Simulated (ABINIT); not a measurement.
# One-shot and iterated GW across 7 crystals

Aim: the change of gap from eigenvalue and quasiparticle self-consistency over a set of crystals.

Gaps and energies not marked as measured are computed: ABINIT 10.8.3, plane waves, norm-conserving files.

In doubt: a PseudoDojo file used here is known to give poor structures and forces (in some of the runs), which bears on pressures, cells, forces and phonons.

### Step 1. Method

Loops that did not settle are left out of this table. Each loop was run until the gap settled to 0.01 to 0.02 eV. evGW0 updates the levels in G alone, evGW those in G and W, QSGW levels and orbitals. Where a scheme ran at other bands or cutoff, its change from its own G0W0 step is added to the G0W0 column.

One of the inputs, for CuCl (R3m):

```
acell 3*1.0 Angstrom
rprim 
  1.917158992637 1.106872260478 3.068559507900
  -1.917158992637 1.106872260478 3.068559507900
  -0.000000000000 -2.213744520957 3.068559507900
ntypat 2
znucl 29 17
natom 2
typat 1 2
xred 
  0.987294000000 0.987294000000 0.987294000000
  0.245706000000 0.245706000000 0.245706000000
pp_dirpath "pseudos"
pseudos "Cu.upf, Cl.upf"
ecut 38
ngkpt 4 4 4
nshiftk 1
shiftk 0 0 0
kptopt 1
chksymbreak 0
istwfk *1
occopt 1
irdwfk 1
optdriver 4
nband 49
gwcalctyp 0
ecutsigx 38
symsigma 1
nkptgw 1
kptgw 
  0.0000000000 0.0000000000 0.0000000000
bdgw 
  12 16
ecuteps 3.9
irdscr 1
ppmodel 1
indata_prefix "in"
outdata_prefix "out"
tmpdata_prefix "tmp"
```

### Step 2. The crystals

| crystal | space group | atoms | Å³/atom | start | mesh | bands | screening cutoff (eV) |
| --- | --- | --- | --- | --- | --- | --- | --- |
| CuCl (R3m) | R3m | 2 | 19.5 | LDA | 4×4×4 | 49 | 106.1 |
| Rb2Te (Fm-3m) | Fm-3m | 3 | 52.3 | LDA | 2×2×2 | 166 | 106.1 |
| CdS (Hawleyite) | F-43m | 2 | 24.8 | PBE | 4×4×4 | 142 | 163.3 |
| Li3OBr (Pm-3m) | Pm-3m | 5 | 12.3 | LDA | 2×2×2 | 51 | 106.1 |
| MgO (Fm-3m) | Fm-3m | 2 | 9.2 | PBE | 4×4×4 | 21 | 108.8 |
| BiTeI (P3m1) | P3m1 | 3 | 37.3 | LDA | 3×3×2 | 241 | 130.6 |
| K2LiAlH6 (Fm-3m) | Fm-3m | 10 | 11.7 | LDA | 2×2×2 | 92 | 106.1 |

### Step 3. Gaps on the mesh

In eV.

| crystal | start | G0W0 | evGW0 | evGW | QSGW |
| --- | --- | --- | --- | --- | --- |
| CuCl (R3m) | 0.40 | 1.54 | 1.78 | 2.49 | 2.69 |
| Rb2Te (Fm-3m) | 1.65 | 2.91 | 3.10 | 3.49 | 3.53 |
| CdS (Hawleyite) | 1.14 | 2.10 | 2.25 | 2.55 | 2.61 |
| Li3OBr (Pm-3m) | 4.25 | 5.98 | 6.26 | 6.85 | 6.94 |
| MgO (Fm-3m) | 4.89 | 7.08 | 7.43 | 8.16 | 8.56 |
| BiTeI (P3m1) | 1.11 | 1.59 | 1.65 | 1.75 | 1.81 |
| K2LiAlH6 (Fm-3m) | 2.15 | 4.10 | 4.35 | 4.72 | 5.00 |

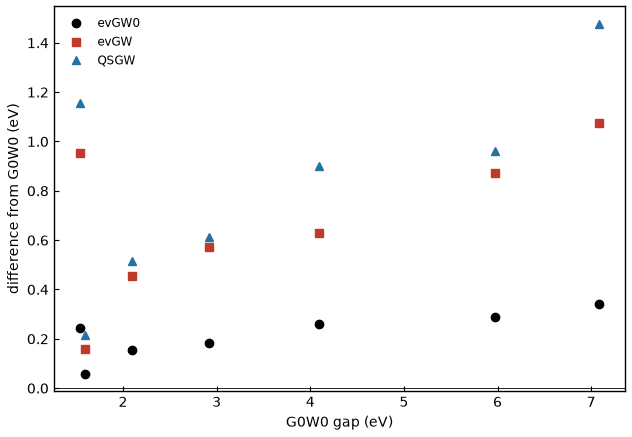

Each treatment against G0W0.

### Step 4. Differences

| treatment | crystals | mean change from G0W0 (eV) | least | most | mean change (% of the gap) |
| --- | --- | --- | --- | --- | --- |
| evGW0 | 7 | +0.22 | +0.06 | +0.34 | +7 |
| evGW | 7 | +0.67 | +0.16 | +1.08 | +23 |
| QSGW | 7 | +0.83 | +0.22 | +1.48 | +28 |

### Step 5. Outcome

| Quantity | Value |
| --- | --- |
| crystals | 7 |
| nearest to G0W0 | evGW0, +0.22 eV on average |
| farthest from G0W0 | QSGW, +0.83 eV on average |

**Reading.** Against G0W0 the mean changes are +0.22 eV (evGW0), +0.67 eV (evGW) and +0.83 eV (QSGW). Updating W usually weakens the screening, since the gap it sees is wider. Relative to its gap, CuCl (R3m) responds most to QSGW: +1.16 eV on 1.54 eV. For evGW0 the change grows with the gap (correlation 0.81). Vertex terms are left out. For CuCl: a d shell, filled or nearly so, lies near the gap. One-shot GW converges very slowly in bands there, not always from below, and on a semilocal start the gap tends to come out low; starts rich in exact exchange can overshoot instead. In the updated screening the q = 0 part is built from Kohn-Sham bands under a rigid shift, the other q from the quasiparticle levels. For BiTeI, CdS, Li3BrO and Rb2Te: the many-body steps are scalar-relativistic: spin-orbit coupling is not in them. For BiTeI: where an edge is built on 6p states of lead, bismuth or thallium, scalar-relativistic gaps usually stand too wide, by a few tenths to over one eV.

Measured cost of this study's runs, whether or not they are used above (ABINIT), on shared hosts:

| run | level | formula | atoms | k-mesh | cutoff | bands | screening cutoff | frequencies | hardware | runs | wall time |
| --- | --- | --- | --- | --- | --- | --- | --- | --- | --- | --- | --- |
| SCF | LDA | K2LiAlH6 | 10 | 6×6×6 | 33 Ha | – | – | – | 4 MPI ranks of Arm Neoverse V1 | 1 | 34 s |
| bands | LDA | K2LiAlH6 | 10 | – | 33 Ha | – | – | – | 4 MPI ranks of Arm Neoverse V1 | 1 | 35 s |
| states at fixed density | LDA | K2LiAlH6 | 10 | 2×2×2 | 33 Ha | 69 | – | – | 4 MPI ranks of Arm Neoverse V1 | 1 | 19 s |
| screening | LDA | K2LiAlH6 | 10 | 2×2×2 | 33 Ha | 63 | 3.2 Ha | plasmon pole | 4 MPI ranks of Arm Neoverse V1 | 1 | 7.8 s |
| G0W0 self-energy | LDA | K2LiAlH6 | 10 | 2×2×2 | 33 Ha | 63 | 3.2 Ha | plasmon pole | 4 MPI ranks of Arm Neoverse V1 | 1 | 5.4 s |
| QSGW self-energy, one cycle | LDA | K2LiAlH6 | 10 | 2×2×2 | 33 Ha | 63 | 3.2 Ha | plasmon pole | 4 MPI ranks of Arm Neoverse V1 | 8 | 19 to 20 s each |
| screening, one cycle | LDA | K2LiAlH6 | 10 | 2×2×2 | 33 Ha | 63 | 3.2 Ha | plasmon pole | 4 MPI ranks of Arm Neoverse V1 | 14 | 4.5 to 6.9 s each |
| SCF | LDA | K2LiAlH6 | 10 | 6×6×6 | 33 Ha | – | – | – | 4 MPI ranks of Arm Neoverse N1 | 1 | 54 s |
| bands | LDA | K2LiAlH6 | 10 | – | 33 Ha | – | – | – | 4 MPI ranks of Arm Neoverse N1 | 1 | 54 s |
| states at fixed density | LDA | K2LiAlH6 | 10 | 2×2×2 | 33 Ha | 100 | – | – | 4 MPI ranks of Arm Neoverse N1 | 1 | 45 s |
| screening | LDA | K2LiAlH6 | 10 | 2×2×2 | 33 Ha | 92 | 3.9 Ha | plasmon pole | 4 MPI ranks of Arm Neoverse N1 | 1 | 18 s |
| G0W0 self-energy | LDA | K2LiAlH6 | 10 | 2×2×2 | 33 Ha | 92 | 3.9 Ha | plasmon pole | 4 MPI ranks of Arm Neoverse N1 | 1 | 12 s |
| evGW0 self-energy, one cycle | LDA | K2LiAlH6 | 10 | 2×2×2 | 33 Ha | 92 | 3.9 Ha | plasmon pole | 4 MPI ranks of Arm Neoverse N1 | 4 | 27 s each |
| screening, one cycle | LDA | K2LiAlH6 | 10 | 2×2×2 | 33 Ha | 92 | 3.9 Ha | plasmon pole | 4 MPI ranks of Arm Neoverse N1 | 6 | 8.5 to 14 s each |
| evGW self-energy, one cycle | LDA | K2LiAlH6 | 10 | 2×2×2 | 33 Ha | 92 | 3.9 Ha | plasmon pole | 4 MPI ranks of Arm Neoverse N1 | 3 | 27 s each |
| SCF | LDA | BiTeI; Rb2Te; CuCl | 2 to 3 | 4×4×4 to 6×6×6 | 38 Ha to 39 Ha | – | – | – | 8 MPI ranks of Arm Neoverse N1 | 4 | 21 s to 2 min each |
| bands | LDA | BiTeI; Rb2Te; CuCl | 2 to 3 | – | 38 Ha to 39 Ha | – | – | – | 8 MPI ranks of Arm Neoverse N1 | 4 | 18 s to 2.2 min each |
| states at fixed density | LDA | BiTeI; Rb2Te; CuCl | 2 to 3 | 2×2×2 to 4×4×4 | 38 Ha to 39 Ha | 53 to 265 | – | – | 8 MPI ranks of Arm Neoverse N1 | 4 | 18 s to 3.8 min each |
| screening | LDA | BiTeI; Rb2Te; CuCl | 2 to 3 | 2×2×2 to 4×4×4 | 38 Ha to 39 Ha | 49 to 241 | 3.9 Ha to 4.8 Ha | plasmon pole | 8 MPI ranks of Arm Neoverse N1 | 4 | 38 s to 2.6 min each |
| G0W0 self-energy | LDA | BiTeI; Rb2Te; CuCl | 2 to 3 | 2×2×2 to 4×4×4 | 38 Ha to 39 Ha | 49 to 241 | 3.9 Ha to 4.8 Ha | plasmon pole | 8 MPI ranks of Arm Neoverse N1 | 4 | 4.6 to 36 s each |
| QSGW self-energy, one cycle | LDA | BiTeI | 3 | 3×3×2 | 39 Ha | 116 | 4 Ha | plasmon pole | 8 MPI ranks of Arm Neoverse N1 | 6 | 2 to 2.7 min each |
| screening, one cycle | LDA | BiTeI; Rb2Te; CuCl | 2 to 3 | 2×2×2 to 4×4×4 | 38 Ha to 39 Ha | 49 to 241 | 3.9 Ha to 4.8 Ha | plasmon pole | 8 MPI ranks of Arm Neoverse N1 | 28 | 5.4 s to 2 min each |
| evGW0 self-energy, one cycle | LDA | BiTeI; Rb2Te; CuCl | 2 to 3 | 2×2×2 to 4×4×4 | 38 Ha to 39 Ha | 49 to 241 | 3.9 Ha to 4.8 Ha | plasmon pole | 8 MPI ranks of Arm Neoverse N1 | 10 | 66 s to 4.7 min each |
| evGW self-energy, one cycle | LDA | BiTeI; Rb2Te; CuCl | 2 to 3 | 2×2×2 to 4×4×4 | 38 Ha to 39 Ha | 49 to 241 | 3.9 Ha to 4.8 Ha | plasmon pole | 8 MPI ranks of Arm Neoverse N1 | 9 | 66 s to 4.8 min each |
| SCF | PBE | MgO | 2 | 8×8×8 | 38 Ha | – | – | – | 8 MPI ranks of AMD EPYC 7B13 (Zen 3) | 1 | 3.3 s |
| bands | PBE | MgO | 2 | – | 38 Ha | – | – | – | 8 MPI ranks of AMD EPYC 7B13 (Zen 3) | 1 | 2.9 s |
| states at fixed density | PBE | MgO | 2 | 6×6×6 | 38 Ha | 152 | – | – | 8 MPI ranks of AMD EPYC 7B13 (Zen 3) | 1 | 4.8 s |
| screening | PBE | MgO | 2 | 6×6×6 | 38 Ha | 144 | 13.2 Ha | plasmon pole | 8 MPI ranks of AMD EPYC 7B13 (Zen 3) | 1 | 45 s |
| G0W0 self-energy | PBE | MgO | 2 | 6×6×6 | 38 Ha | 144 | 13.2 Ha | plasmon pole | 8 MPI ranks of AMD EPYC 7B13 (Zen 3) | 1 | 26 s |
| evGW0 self-energy, one cycle | PBE | MgO | 2 | 6×6×6 | 38 Ha | 144 | 13.2 Ha | plasmon pole | 8 MPI ranks of AMD EPYC 7B13 (Zen 3) | 3 | 21 min each |
| screening, one cycle | PBE | MgO | 2 | 6×6×6 | 38 Ha | 144 | 13.2 Ha | plasmon pole | 8 MPI ranks of AMD EPYC 7B13 (Zen 3) | 4 | 3.7 to 45 s each |
| evGW self-energy, one cycle | PBE | MgO | 2 | 6×6×6 | 38 Ha | 144 | 13.2 Ha | plasmon pole | 8 MPI ranks of AMD EPYC 7B13 (Zen 3) | 1 | 21 min |
| SCF | PBE | MgO | 2 | 8×8×8 | 38 Ha | – | – | – | 8 MPI ranks of Arm Neoverse N1 | 1 | 4.7 s |
| bands | PBE | MgO | 2 | – | 38 Ha | – | – | – | 8 MPI ranks of Arm Neoverse N1 | 1 | 4.5 s |
| states at fixed density | PBE | MgO | 2 | 6×6×6 | 38 Ha | 100 | – | – | 8 MPI ranks of Arm Neoverse N1 | 1 | 15 s |
| screening | PBE | MgO | 2 | 6×6×6 | 38 Ha | 92 | 8 Ha | plasmon pole | 8 MPI ranks of Arm Neoverse N1 | 1 | 69 s |
| G0W0 self-energy | PBE | MgO | 2 | 6×6×6 | 38 Ha | 92 | 8 Ha | plasmon pole | 8 MPI ranks of Arm Neoverse N1 | 1 | 5.2 s |
| QSGW self-energy, one cycle | PBE | MgO | 2 | 6×6×6 | 38 Ha | 92 | 8 Ha | plasmon pole | 8 MPI ranks of Arm Neoverse N1 | 8 | 8 to 12 min each |
| screening, one cycle | PBE | MgO | 2 | 6×6×6 | 38 Ha | 92 | 8 Ha | plasmon pole | 8 MPI ranks of Arm Neoverse N1 | 14 | 4.3 s to 1.9 min each |
| SCF | PBE | MgO | 2 | 8×8×8 | 38 Ha | – | – | – | 4 MPI ranks of Intel Xeon Platinum 8488C (Sapphire Rapids) | 1 | 4.5 s |
| bands | PBE | MgO | 2 | – | 38 Ha | – | – | – | 4 MPI ranks of Intel Xeon Platinum 8488C (Sapphire Rapids) | 1 | 3.6 s |
| states at fixed density | PBE | MgO | 2 | 4×4×4 | 38 Ha | 34 | – | – | 4 MPI ranks of Intel Xeon Platinum 8488C (Sapphire Rapids) | 1 | 2.6 s |
| screening | PBE | MgO | 2 | 4×4×4 | 38 Ha | 30 | 4.8 Ha | plasmon pole | 4 MPI ranks of Intel Xeon Platinum 8488C (Sapphire Rapids) | 1 | 3.6 s |
| G0W0 self-energy | PBE | MgO | 2 | 4×4×4 | 38 Ha | 30 | 4.8 Ha | plasmon pole | 4 MPI ranks of Intel Xeon Platinum 8488C (Sapphire Rapids) | 1 | 2 s |
| evGW0 self-energy, one cycle | PBE | MgO | 2 | 4×4×4 | 38 Ha | 30 | 4.8 Ha | plasmon pole | 4 MPI ranks of Intel Xeon Platinum 8488C (Sapphire Rapids) | 3 | 11 s each |
| screening, one cycle | PBE | MgO | 2 | 4×4×4 | 38 Ha | 30 | 4.8 Ha | plasmon pole | 4 MPI ranks of Intel Xeon Platinum 8488C (Sapphire Rapids) | 8 | 1.9 to 3.6 s each |
| evGW self-energy, one cycle | PBE | MgO | 2 | 4×4×4 | 38 Ha | 30 | 4.8 Ha | plasmon pole | 4 MPI ranks of Intel Xeon Platinum 8488C (Sapphire Rapids) | 4 | 11 s each |
| SCF | PBE | MgO | 2 | 8×8×8 | 38 Ha | – | – | – | 4 MPI ranks of AMD EPYC 7571 | 1 | 9.4 s |
| bands | PBE | MgO | 2 | – | 38 Ha | – | – | – | 4 MPI ranks of AMD EPYC 7571 | 1 | 7.7 s |
| states at fixed density | PBE | MgO | 2 | 4×4×4 | 38 Ha | 25 | – | – | 4 MPI ranks of AMD EPYC 7571 | 1 | 4.7 s |
| screening | PBE | MgO | 2 | 4×4×4 | 38 Ha | 21 | 4 Ha | plasmon pole | 4 MPI ranks of AMD EPYC 7571 | 1 | 7.1 s |
| G0W0 self-energy | PBE | MgO | 2 | 4×4×4 | 38 Ha | 21 | 4 Ha | plasmon pole | 4 MPI ranks of AMD EPYC 7571 | 1 | 4.4 s |
| QSGW self-energy, one cycle | PBE | MgO | 2 | 4×4×4 | 38 Ha | 21 | 4 Ha | plasmon pole | 4 MPI ranks of AMD EPYC 7571 | 9 | 42 to 56 s each |
| screening, one cycle | PBE | MgO | 2 | 4×4×4 | 38 Ha | 21 | 4 Ha | plasmon pole | 4 MPI ranks of AMD EPYC 7571 | 16 | 4.1 to 8 s each |
| SCF | LDA | Li3BrO | 5 | 6×6×6 | 36 Ha | – | – | – | 4 MPI ranks of Intel Xeon Platinum 8488C (Sapphire Rapids) | 1 | 13 s |
| bands | LDA | Li3BrO | 5 | – | 36 Ha | – | – | – | 4 MPI ranks of Intel Xeon Platinum 8488C (Sapphire Rapids) | 1 | 16 s |
| states at fixed density | LDA | Li3BrO | 5 | 2×2×2 | 36 Ha | 40 | – | – | 4 MPI ranks of Intel Xeon Platinum 8488C (Sapphire Rapids) | 1 | 4.8 s |
| screening | LDA | Li3BrO | 5 | 2×2×2 | 36 Ha | 36 | 3.2 Ha | plasmon pole | 4 MPI ranks of Intel Xeon Platinum 8488C (Sapphire Rapids) | 1 | 3.4 s |
| G0W0 self-energy | LDA | Li3BrO | 5 | 2×2×2 | 36 Ha | 36 | 3.2 Ha | plasmon pole | 4 MPI ranks of Intel Xeon Platinum 8488C (Sapphire Rapids) | 1 | 3.1 s |
| QSGW self-energy, one cycle | LDA | Li3BrO | 5 | 2×2×2 | 36 Ha | 36 | 3.2 Ha | plasmon pole | 4 MPI ranks of Intel Xeon Platinum 8488C (Sapphire Rapids) | 7 | 7.2 to 7.4 s each |
| screening, one cycle | LDA | Li3BrO | 5 | 2×2×2 | 36 Ha | 36 | 3.2 Ha | plasmon pole | 4 MPI ranks of Intel Xeon Platinum 8488C (Sapphire Rapids) | 12 | 2.6 to 3 s each |
| SCF | LDA | Li3BrO | 5 | 6×6×6 | 36 Ha | – | – | – | 4 MPI ranks of Arm Neoverse V2 | 1 | 14 s |
| bands | LDA | Li3BrO | 5 | – | 36 Ha | – | – | – | 4 MPI ranks of Arm Neoverse V2 | 1 | 17 s |
| states at fixed density | LDA | Li3BrO | 5 | 2×2×2 | 36 Ha | 55 | – | – | 4 MPI ranks of Arm Neoverse V2 | 1 | 9.1 s |
| screening | LDA | Li3BrO | 5 | 2×2×2 | 36 Ha | 51 | 3.9 Ha | plasmon pole | 4 MPI ranks of Arm Neoverse V2 | 1 | 3.8 s |
| G0W0 self-energy | LDA | Li3BrO | 5 | 2×2×2 | 36 Ha | 51 | 3.9 Ha | plasmon pole | 4 MPI ranks of Arm Neoverse V2 | 1 | 3.4 s |
| evGW0 self-energy, one cycle | LDA | Li3BrO | 5 | 2×2×2 | 36 Ha | 51 | 3.9 Ha | plasmon pole | 4 MPI ranks of Arm Neoverse V2 | 3 | 9.3 to 9.7 s each |
| screening, one cycle | LDA | Li3BrO | 5 | 2×2×2 | 36 Ha | 51 | 3.9 Ha | plasmon pole | 4 MPI ranks of Arm Neoverse V2 | 8 | 2.8 to 3.4 s each |
| evGW self-energy, one cycle | LDA | Li3BrO | 5 | 2×2×2 | 36 Ha | 51 | 3.9 Ha | plasmon pole | 4 MPI ranks of Arm Neoverse V2 | 4 | 9.5 to 9.8 s each |
| SCF | PBE | CdS | 2 | 6×6×6 | 47 Ha | – | – | – | 4 MPI ranks of Arm Neoverse V1 | 1 | 22 s |
| bands | PBE | CdS | 2 | – | 47 Ha | – | – | – | 4 MPI ranks of Arm Neoverse V1 | 1 | 31 s |
| states at fixed density | PBE | CdS | 2 | 4×4×4 | 47 Ha | 162 | – | – | 4 MPI ranks of Arm Neoverse V1 | 1 | 77 s |
| screening | PBE | CdS | 2 | 4×4×4 | 47 Ha | 148 | 6 Ha | plasmon pole | 4 MPI ranks of Arm Neoverse V1 | 1 | 78 s |
| G0W0 self-energy | PBE | CdS | 2 | 4×4×4 | 47 Ha | 148 | 6 Ha | plasmon pole | 4 MPI ranks of Arm Neoverse V1 | 1 | 11 s |
| evGW0 self-energy, one cycle | PBE | CdS | 2 | 4×4×4 | 47 Ha | 148 | 6 Ha | plasmon pole | 4 MPI ranks of Arm Neoverse V1 | 3 | 6.6 min each |
| screening, one cycle | PBE | CdS | 2 | 4×4×4 | 47 Ha | 148 | 6 Ha | plasmon pole | 4 MPI ranks of Arm Neoverse V1 | 6 | 12 to 68 s each |
| evGW self-energy, one cycle | PBE | CdS | 2 | 4×4×4 | 47 Ha | 148 | 6 Ha | plasmon pole | 4 MPI ranks of Arm Neoverse V1 | 3 | 6.6 min each |
| SCF | PBE | CdS | 2 | 6×6×6 | 47 Ha | – | – | – | 4 MPI ranks of Intel Xeon Platinum 8375C at 2.90GHz (Ice Lake) | 1 | 19 s |
| bands | PBE | CdS | 2 | – | 47 Ha | – | – | – | 4 MPI ranks of Intel Xeon Platinum 8375C at 2.90GHz (Ice Lake) | 1 | 26 s |
| states at fixed density | PBE | CdS | 2 | 4×4×4 | 47 Ha | 105 | – | – | 4 MPI ranks of Intel Xeon Platinum 8375C at 2.90GHz (Ice Lake) | 1 | 46 s |
| screening | PBE | CdS | 2 | 4×4×4 | 47 Ha | 97 | 5 Ha | plasmon pole | 4 MPI ranks of Intel Xeon Platinum 8375C at 2.90GHz (Ice Lake) | 1 | 34 s |
| G0W0 self-energy | PBE | CdS | 2 | 4×4×4 | 47 Ha | 97 | 5 Ha | plasmon pole | 4 MPI ranks of Intel Xeon Platinum 8375C at 2.90GHz (Ice Lake) | 1 | 7.3 s |
| QSGW self-energy, one cycle | PBE | CdS | 2 | 4×4×4 | 47 Ha | 97 | 5 Ha | plasmon pole | 4 MPI ranks of Intel Xeon Platinum 8375C at 2.90GHz (Ice Lake) | 5 | 4.3 to 5.6 min each |
| screening, one cycle | PBE | CdS | 2 | 4×4×4 | 47 Ha | 97 | 5 Ha | plasmon pole | 4 MPI ranks of Intel Xeon Platinum 8375C at 2.90GHz (Ice Lake) | 8 | 8.4 to 42 s each |
| SCF | PBE | CdS | 2 | 6×6×6 | 47 Ha | – | – | – | 4 MPI ranks of Intel Xeon 6975P-C (Granite Rapids) | 1 | 13 s |
| bands | PBE | CdS | 2 | – | 47 Ha | – | – | – | 4 MPI ranks of Intel Xeon 6975P-C (Granite Rapids) | 1 | 19 s |
| states at fixed density | PBE | CdS | 2 | 4×4×4 | 47 Ha | 101 | – | – | 4 MPI ranks of Intel Xeon 6975P-C (Granite Rapids) | 1 | 26 s |
| screening | PBE | CdS | 2 | 4×4×4 | 47 Ha | 93 | 5 Ha | plasmon pole | 4 MPI ranks of Intel Xeon 6975P-C (Granite Rapids) | 1 | 19 s |
| G0W0 self-energy | PBE | CdS | 2 | 4×4×4 | 47 Ha | 93 | 5 Ha | plasmon pole | 4 MPI ranks of Intel Xeon 6975P-C (Granite Rapids) | 1 | 3.8 s |
| QSGW self-energy, one cycle | PBE | CdS | 2 | 4×4×4 | 47 Ha | 93 | 5 Ha | plasmon pole | 4 MPI ranks of Intel Xeon 6975P-C (Granite Rapids) | 5 | 2.6 to 2.7 min each |
| screening, one cycle | PBE | CdS | 2 | 4×4×4 | 47 Ha | 93 | 5 Ha | plasmon pole | 4 MPI ranks of Intel Xeon 6975P-C (Granite Rapids) | 8 | 4.3 to 16 s each |
| SCF | PBE | CdS | 2 | 6×6×6 | 47 Ha | – | – | – | 8 MPI ranks of AMD EPYC 9R45 (Zen 5) | 1 | 5.7 s |
| bands | PBE | CdS | 2 | – | 47 Ha | – | – | – | 8 MPI ranks of AMD EPYC 9R45 (Zen 5) | 1 | 8.7 s |
| states at fixed density | PBE | CdS | 2 | 4×4×4 | 47 Ha | 150 | – | – | 8 MPI ranks of AMD EPYC 9R45 (Zen 5) | 1 | 35 s |
| screening | PBE | CdS | 2 | 4×4×4 | 47 Ha | 142 | 6 Ha | plasmon pole | 8 MPI ranks of AMD EPYC 9R45 (Zen 5) | 1 | 14 s |
| G0W0 self-energy | PBE | CdS | 2 | 4×4×4 | 47 Ha | 142 | 6 Ha | plasmon pole | 8 MPI ranks of AMD EPYC 9R45 (Zen 5) | 1 | 4.1 s |
| evGW0 self-energy, one cycle | PBE | CdS | 2 | 4×4×4 | 47 Ha | 142 | 6 Ha | plasmon pole | 8 MPI ranks of AMD EPYC 9R45 (Zen 5) | 4 | 1.7 min each |
| screening, one cycle | PBE | CdS | 2 | 4×4×4 | 47 Ha | 142 | 6 Ha | plasmon pole | 8 MPI ranks of AMD EPYC 9R45 (Zen 5) | 6 | 3.6 to 12 s each |
| evGW self-energy, one cycle | PBE | CdS | 2 | 4×4×4 | 47 Ha | 142 | 6 Ha | plasmon pole | 8 MPI ranks of AMD EPYC 9R45 (Zen 5) | 3 | 1.7 min each |
| SCF | LDA | Rb2Te | 3 | 4×4×4 | 39 Ha | – | – | – | 8 MPI ranks of Arm Neoverse V2 | 1 | 21 s |
| bands | LDA | Rb2Te | 3 | – | 39 Ha | – | – | – | 8 MPI ranks of Arm Neoverse V2 | 1 | 63 s |
| states at fixed density | LDA | Rb2Te | 3 | 2×2×2 | 39 Ha | 121 | – | – | 8 MPI ranks of Arm Neoverse V2 | 1 | 47 s |
| screening | LDA | Rb2Te | 3 | 2×2×2 | 39 Ha | 111 | 3.2 Ha | plasmon pole | 8 MPI ranks of Arm Neoverse V2 | 1 | 9.7 s |
| G0W0 self-energy | LDA | Rb2Te | 3 | 2×2×2 | 39 Ha | 111 | 3.2 Ha | plasmon pole | 8 MPI ranks of Arm Neoverse V2 | 1 | 5.8 s |
| QSGW self-energy, one cycle | LDA | Rb2Te | 3 | 2×2×2 | 39 Ha | 111 | 3.2 Ha | plasmon pole | 8 MPI ranks of Arm Neoverse V2 | 5 | 20 s each |
| screening, one cycle | LDA | Rb2Te | 3 | 2×2×2 | 39 Ha | 111 | 3.2 Ha | plasmon pole | 8 MPI ranks of Arm Neoverse V2 | 8 | 5.3 to 7.4 s each |
| SCF | LDA | CuCl | 2 | 6×6×6 | 38 Ha | – | – | – | 8 MPI ranks of Arm Neoverse V1 | 1 | 13 s |
| bands | LDA | CuCl | 2 | – | 38 Ha | – | – | – | 8 MPI ranks of Arm Neoverse V1 | 1 | 11 s |
| states at fixed density | LDA | CuCl | 2 | 4×4×4 | 38 Ha | 39 | – | – | 8 MPI ranks of Arm Neoverse V1 | 1 | 6.4 s |
| screening | LDA | CuCl | 2 | 4×4×4 | 38 Ha | 35 | 3.2 Ha | plasmon pole | 8 MPI ranks of Arm Neoverse V1 | 1 | 6.3 s |
| G0W0 self-energy | LDA | CuCl | 2 | 4×4×4 | 38 Ha | 35 | 3.2 Ha | plasmon pole | 8 MPI ranks of Arm Neoverse V1 | 1 | 2.6 s |
| QSGW self-energy, one cycle | LDA | CuCl | 2 | 4×4×4 | 38 Ha | 35 | 3.2 Ha | plasmon pole | 8 MPI ranks of Arm Neoverse V1 | 9 | 38 to 40 s each |
| screening, one cycle | LDA | CuCl | 2 | 4×4×4 | 38 Ha | 35 | 3.2 Ha | plasmon pole | 8 MPI ranks of Arm Neoverse V1 | 16 | 3 to 5.7 s each |

Each time is that of one step. Some steps read the files of earlier runs, which need not all be listed here.

[Logs are printed without paths, hosts, clocks, repeated set-up lines and the standing remarks that a program may print on its own settings, such as how far it seeks lower states.]

[Left out beforehand: crystals with runaway screening, known faults of the files or negative or very small gaps, and measured values struck by readers.]

[Hosts, paths, dates, database ids (printed as entryN), source tags and the programs' standing remarks are cut or masked in the printed files.]
